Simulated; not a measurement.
# BaMn₂As₂: which moments are parallel?

BaMn₂As₂ in the tetragonal space group I4/mmm. Collinear spins, PBE. Red arrows stand for moments up, blue ones for moments down; the arrows' direction in space is only a way to draw them. Other atoms are drawn small. Thin lines mark a cell that repeats in the calculation.

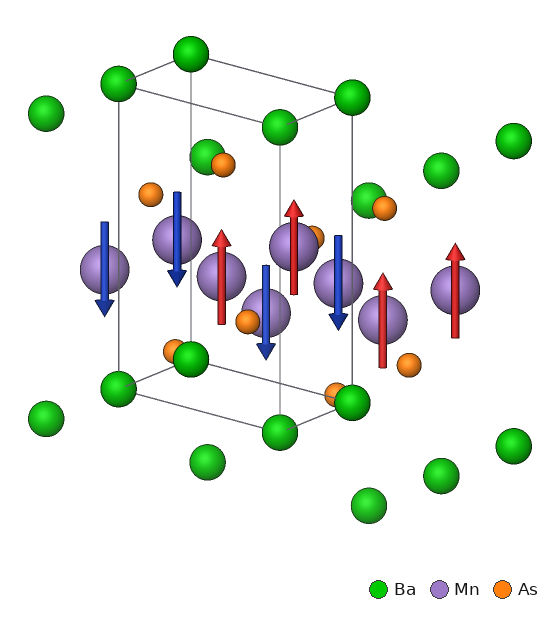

The Mn atoms carry 3.70 μB each, as the program attributes them to the atoms. Counted once each, as many moments point up as down, so the order is antiferromagnetic; the picture shows some atoms more than once. Seen from any one Mn atom, all four Mn at 3.01 Å are antiparallel; all four Mn at 4.26 Å are parallel; all four Mn at 6.03 Å are parallel. One run doesn't tell whether another order has a lower energy.

Run time: 21 s on 4 threads of Intel Xeon 6975P-C (Granite Rapids), shared host (SCF, PBE, spin-polarised, BaMn2As2, 5 atoms, k-mesh 10×10×10, cutoff 420 eV).
